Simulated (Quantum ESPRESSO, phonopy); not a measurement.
# CdSe: optical frequency at Gamma without the LO-TO term against V/V0, fitted and tested on a withheld row

System: CdSe, 1 Cd and 1 Se in the cell, space group F-43m. Cell as run: a = 4.380, b = 4.380, c = 4.380 Å, angles 60.0, 60.0, 60.0°, 2 atoms. From the study “CdSe (F-43m): a volume series of phonon spectra”.

Method: DFT PBE, scalar-relativistic, plane waves, GBRV ultrasoft pseudopotentials (Quantum ESPRESSO 7.5). Settings shared by all rows: cutoff 40 Ry. Between 300 and 850 K the bulk modulus falls by 24 % and the Grüneisen parameter grows; in this range the quasi-harmonic approximation, which lacks anharmonicity at fixed volume, tends to overshoot. The printed pressures lie 0.17 GPa below −dE/dV of the same runs on average, in a series that spans 3.8 GPa: energy and stress disagree, as they do when the basis is incomplete, so the pressures are not converged. The supercell is 7.3 Å across at its narrowest and was not tested against a larger one: only its own wavevectors are exact, and acoustic branches between them, with the entropy at low temperature, can be off.

Computed values, one withheld:

```csv
V/V0,optical frequency at Gamma without the LO-TO term (cm⁻¹)
0.97,165.26
0.985,160.71
1,?
1.015,151.96
1.03,147.70
1.045,143.62
1.06,139.61
```

What optical frequency at Gamma without the LO-TO term should the row at V/V0 = 1 hold? Fit a suitable law to the other rows.

**Law.** A mode with a constant Grüneisen parameter γ obeys ln ω = const − γ ln V, a straight line in u = ln(V/1.015). In symbols, ln ω = c0 + c1 u, with optical frequency at Gamma without the LO-TO term in cm⁻¹.

**Fit.** Least squares on 6 rows: the means are 0.00197133 for u and 5.01867 for ln ω; the sums about the means are Sxx = 0.00587872 and Sxy = -0.0111602. So c1 = Sxy/Sxx = -1.8984 and c0 = 5.01867 − c1 × 0.00197133 = 5.0224.

```
 V/V0          u    ln ω  computed      fit  computed − fit
 0.97  -0.045348  5.1075    165.26  165.420          -0.160
0.985  -0.030002  5.0796    160.71  160.671           0.039
1.015          0  5.0236    151.96  151.775           0.185
 1.03    0.01467  4.9952    147.70  147.607           0.093
1.045   0.029128  4.9672    143.62  143.610           0.010
 1.06    0.04338  4.9389    139.61  139.777          -0.167
```

The slope gives γ = −c1 = 1.9: the frequency falls as the cell expands.

**Prediction.** At V/V0 = 1, u = -0.014889, the fit gives ln ω = 5.0507, so the law predicts 156.126 cm⁻¹. The computed value is 156.25 cm⁻¹, 0.124 above the prediction (0.1 % of it). The row lies between fitted rows, so this is an interpolation.

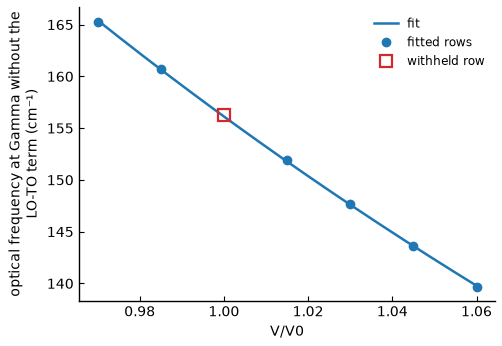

The rows, the fitted law and the withheld row.

Wall times in the study that this comes from, which may hold more runs than are used here (PBE, CdSe, cutoff 40 Ry), on shared hosts:

| program | run | atoms | k-mesh | supercell | hardware | runs | wall time |
| --- | --- | --- | --- | --- | --- | --- | --- |
| Quantum ESPRESSO's pw.x | SCF | 2 | 6×6×6 | – | 8 MPI ranks of Arm Neoverse N1 | 1 | 4 s |
| Quantum ESPRESSO's pw.x | cell relaxation | 2 | 10×10×10 | – | 8 MPI ranks of Arm Neoverse N1 | 1 | 41 s |
| Quantum ESPRESSO's pw.x | SCF | 2 | 12×12×12 | – | 8 MPI ranks of Arm Neoverse N1 | 7 | 12 to 15 s each |
| Quantum ESPRESSO's ph.x | phonons by linear response | 2 | 12×12×12 | – | 8 MPI ranks of Arm Neoverse N1 | 7 | 3.8 to 4.3 min each |
| Quantum ESPRESSO's pw.x | SCF | 16 in the unit cell | 4×4×4 | 2×2×2 | 4 MPI ranks of Arm Neoverse N1 | 8 | 13 to 16 min each |

Each time is that of one step. Some steps read the files of earlier runs, which need not all be listed here.

[Logs are printed without paths, hosts, clocks, repeated set-up lines and the standing remarks that a program may print on its own settings, such as how far it seeks lower states.]

[Hosts, paths, dates, database ids (printed as entryN), source tags and the programs' standing remarks are cut or masked in the printed files.]

[A step with changed settings may run another functional than the one named; its input shows which.]
